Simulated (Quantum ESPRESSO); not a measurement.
# NbC (Fm-3m): coupling and resistivity with EPW, part 2 of 2

Wanted: λ, Tc and ρ(T) of NbC (Fm-3m) from Quantum ESPRESSO and EPW.

Quantum ESPRESSO 7.5; DFT LDA, scalar-relativistic, plane waves, PseudoDojo 0.4.1 norm-conserving pseudopotentials.

So far, coupling constant λ: step 8 (coupling and Tc: fine k 16×16×16, q 8×8×8, width 0.15 eV, window 0.61 eV) 1.14; step 12 (coupling and Tc: fine k 26×26×26, q 13×13×13, width 0.1 eV, window 0.41 eV) 0.841. Also resistivity at 300 K (μΩ cm): step 9 (resistivity: fine k 20×20×20, q 10×10×10, adaptive width …) 26.4; step 11 (fine q mesh 13×13×13, fine mesh 26×26×26) 17.1; step 13 (fine q mesh 16×16×16, fine mesh 32×32×32) 19.1.

**14. Coupling and Tc: fine k 26×26×26, q 13×13×13, width 0.05 eV, window 0.3 eV**

The sum is repeated with other delta width and window to test it.

a2f-3.in

```
--
 &inputepw
    prefix='x',
    outdir='./tmp',
    dvscf_dir='./save',
    elph=.true.,
    etf_mem=1,
    nbndsub=10,
    bands_skipped='exclude_bands = 1-4',
    use_ws=.true.,
    vme='wannier',
    asr_typ='crystal',
    nk1=9,
    nk2=9,
    nk3=9,
    nq1=3,
    nq2=3,
    nq3=3,
    amass(1)=92.9064,
    amass(2)=12.011,
    epwwrite=.false.,
    epwread=.true.,
    wannierize=.false.,
    nkf1=26,
    nkf2=26,
    nkf3=26,
    nqf1=13,
    nqf2=13,
    nqf3=13,
    mp_mesh_k=.true.,
    ephwrite=.true.,
    eliashberg=.true.,
    liso=.true.,
    limag=.true.,
    tc_linear=.true.,
    tc_linear_solver='lapack',
    fsthick=0.3,
    degaussw=0.05,
    degaussq=0.5,
    nqstep=500,
    muc=0.13,
    wscut=0.3,
    nsiter=500,
    nstemp=7,
    temps=0.5 1.0 2.0 4.0 8.0 16.0 32.0,
 /
```

Launch:

```sh
$ OMP_NUM_THREADS=1 mpirun -n 8 epw.x -nk 8 -in a2f-3.in > a2f-3.out
```

Elapsed: 6.5 min, on 8 MPI ranks of Arm Neoverse V1, shared host; 52 min of CPU time.

This step gave:

| Item | Value |
| --- | --- |
| coupling constant λ | 1.112 |
| log mean phonon energy ħω_log | 28.85 meV |
| density of states at the Fermi level | 0.4588 states/eV a spin and cell |

The a2F has structure finer than the step of the table below, so its rows give means over 5 meV, whole bins alone (the curve runs from 0.188 to 93.4 meV). Peaks (meV: height): 19.7: 1.06, 25.0: 1.23, 29.5: 0.410, 70.8: 0.928, 76.1: 1.04.

Table of a2F by phonon energy; means over each step:

```tsv
phonon energy (meV)	a2F
5	1.8e-4
10	0.00546
15	0.187
20	0.725
25	0.665
30	0.338
35	0.0137
40	0
45	0
50	0
55	0
60	0
65	0.0516
70	0.683
75	0.808
80	0.262
85	0.0365
90	0
```

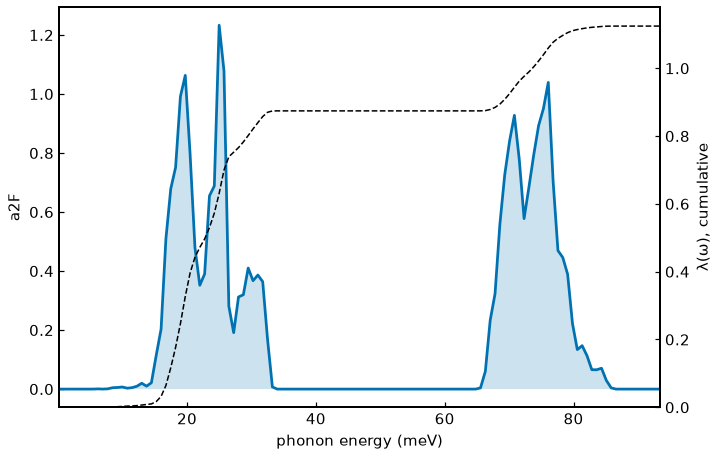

A2F against phonon energy. The dashed line is the running λ.

λ = 1.11 and ħω_log = 28.8 meV, against 0.841 and 29.3 with fine k 26×26×26, q 13×13×13, width 0.1 eV (+32 % in λ). The eigenvalue passes 1 near 28 K.

**15. Coupling and Tc: fine k 32×32×32, q 16×16×16, width 0.1 eV, window 0.41 eV**

a2f-4.in, as its differences from a2f-3.in of step 14:

```diff
@@ -23,8 +23,8 @@
     wannierize=.false.,
-    nkf1=26,
-    nkf2=26,
-    nkf3=26,
-    nqf1=13,
-    nqf2=13,
-    nqf3=13,
+    nkf1=32,
+    nkf2=32,
+    nkf3=32,
+    nqf1=16,
+    nqf2=16,
+    nqf3=16,
     mp_mesh_k=.true.,
@@ -36,4 +36,4 @@
     tc_linear_solver='lapack',
-    fsthick=0.3,
-    degaussw=0.05,
+    fsthick=0.41,
+    degaussw=0.1,
     degaussq=0.5,
```

Launch:

```sh
$ OMP_NUM_THREADS=1 mpirun -n 8 epw.x -nk 8 -in a2f-4.in > a2f-4.out
```

Elapsed: 15 min, on 8 MPI ranks.

Numbers from this step:

```yaml
coupling_constant_lambda: 0.7996
log_mean_phonon_energy_omega_log: 30.08 meV
density_of_states_at_the_fermi_level: 0.3596 states/eV a spin and cell
fermi_level_on_the_fine_mesh: 19.29 eV
```

The a2F has structure finer than the step of the table below, so its rows give means over 5 meV, whole bins alone (the curve runs from 0.188 to 93.7 meV). Peaks (meV: height): 19.8: 0.866, 25.1: 0.784, 30.3: 0.345, 70.3: 0.758, 75.6: 0.721.

Table of a2F by phonon energy; means over each step:

```tsv
phonon energy (meV)	a2F
5	5.6e-4
10	0.00321
15	0.0913
20	0.535
25	0.447
30	0.269
35	0.00686
40	0
45	0
50	0
55	0
60	0
65	0.0389
70	0.614
75	0.617
80	0.194
85	0.0246
90	0
```

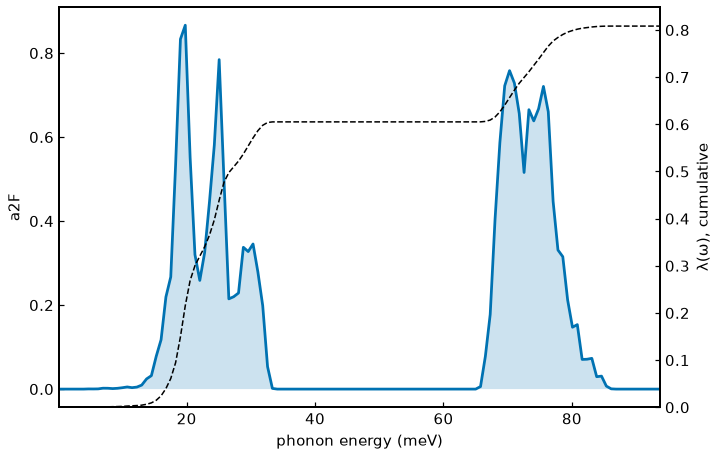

A2F, plotted against phonon energy. The dashed line is the running λ.

Tc lies where the eigenvalue is 1; mu* = 0.13. Eigenvalue against temperature:

```tsv
T (K)	largest eigenvalue of the linearised gap equation
0.5	3.23
1	2.773
2	2.318
4	1.867
8	1.421
16	0.9817
32	0.5578
```

λ = 0.800 and ħω_log = 30.1 meV, against 1.11 and 28.8 with fine k 26×26×26, q 13×13×13, width 0.05 eV (-28 % in λ). The eigenvalue passes 1 near 16 K.

**16. Outcome**

- Wannier functions, band error: 10 functions; 7 meV r.m.s.
- coupling constant λ, fine k 32×32×32, q 16×16×16, width 0.1 eV, window 0.41 eV: 0.800
- ħω_log: 30.1 meV
- Tc at μ* = 0.13, Allen–Dynes: 14 K
- resistivity at 300 K, 20×20×20: 26.4 μΩ cm
- resistivity at 300 K, 26×26×26: 17.1 μΩ cm
- resistivity at 300 K, 32×32×32: 19.1 μΩ cm

In words: Step 14: Distinct peaks of the a2F stand at 19.7, 25.0, 29.5, 70.8 and 76.1 meV; the one at 25.0 meV is strongest. Step 15: Twice the integral of α²F/ω over this curve gives λ = 0.81, half of it from below 25.1 meV. Step 15: The most distinct maxima of the a2F lie at 19.8, 25.1, 30.3, 70.3 and 75.6 meV, the highest at 19.8 meV. On the finest meshes run, NbC (Fm-3m) has λ = 0.80 and a phonon-limited resistivity of 19.1 μΩ cm at 300 K. The last refinement of the mesh moved the resistivity by 12 %, so it is not converged, and no rank of the meshes against a measured value means much. On the finest mesh the adaptive width still reaches 0.31 eV against a window of 0.32 eV; the window, which cuts off final states, was not widened. N(E_F) runs from 0.36 to 0.46 states/eV a spin over these sums; λ is quoted for fine k 32×32×32, q 16×16×16, width 0.1 eV, and it is not converged. The Eliashberg Tc is interpolated in log T between temperatures a factor of two apart, and its μ* acts up to a cut-off of 0.3 eV, so it weighs less than the same number in Allen and Dynes's formula. The relaxed volume lies -2.6 % from the database entry, which shifts the phonons and with them λ and ρ. Over the sums on sound settings, λ spans 0.800 to 1.14, and the Allen–Dynes Tc 14 to 29 K. Between 150 and 500 K the resistivity rises by a factor of 2.66, against 3.33 for a straight line through the origin; phonon scattering should fall faster than that line on cooling, so the temperature dependence is not converged. The rows at 150, 200, 273, 300 and 400 K moved by more than 10 % in the last refinement. The Sommerfeld coefficient follows from γ = (π²/3) k_B² N(E_F)(1 + λ), with twice the density of states a spin that EPW reads on the fine mesh at this width. The q mesh of ph.x (3×3×3), the k mesh and smearing of the ground state (9×9×9) and EPW's coarse k mesh (9×9×9) were not varied. Only scattering by harmonic phonons counts; impurities, grain boundaries and thermal expansion are left out, and μ* is typed.

Comparison with the measured values:

| quantity | measured | k 16×16×16, 0.15 eV | k 26×26×26, 0.1 eV | k 26×26×26, 0.05 eV | k 32×32×32, 0.1 eV | Allen–Dynes | Eliashberg |
| --- | --- | --- | --- | --- | --- | --- | --- |
| Sommerfeld coefficient γ (per mole of NbC) (mJ/(mol K²)) | 3.01 | 3.80 (+26.2 %) | 3.77 (+25.4 %) | 4.57 (+51.8 %) | 3.05 (+1.4 %) | - | - |
| superconducting transition temperature (μ* = 0.13) (kelvin) | 11.5 | - | - | - | - | 13.79 (+19.9 %) | 15.54 (+35.2 %) |

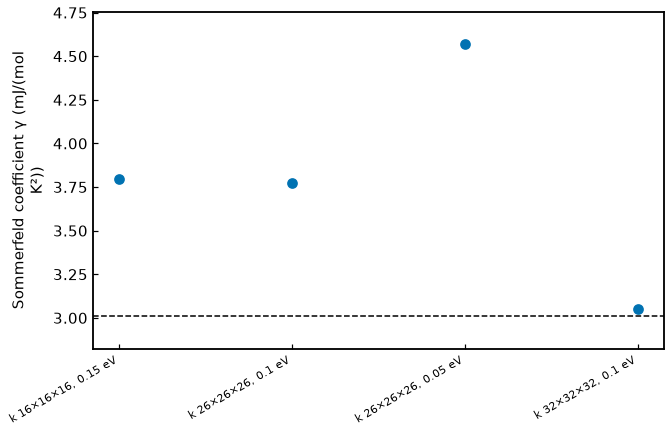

The Sommerfeld coefficient γ by level; the dashed line is the measured value.

Measured values from arxiv:2010.14259 (2020) and arxiv:2006.02321 (2020).

**Verdict.** For the Sommerfeld coefficient γ, of the levels listed nearest comes k 32×32×32, 0.1 eV (+1.4 %, good agreement) and farthest k 26×26×26, 0.05 eV (+51.8 %, a clear miss). For the superconducting transition temperature, of the levels listed nearest comes Allen–Dynes (+19.9 %, fair agreement) and farthest Eliashberg (+35.2 %, a clear miss). Limits of convergence are named above.

[The logs of pw.x and epw.x are selected lines.]

[Logs are printed without paths, hosts, clocks, repeated set-up lines and the standing remarks that a program may print on its own settings, such as how far it seeks lower states.]

[Hosts, paths, dates, database ids (printed as entryN), source tags and the programs' standing remarks are cut or masked in the printed files.]
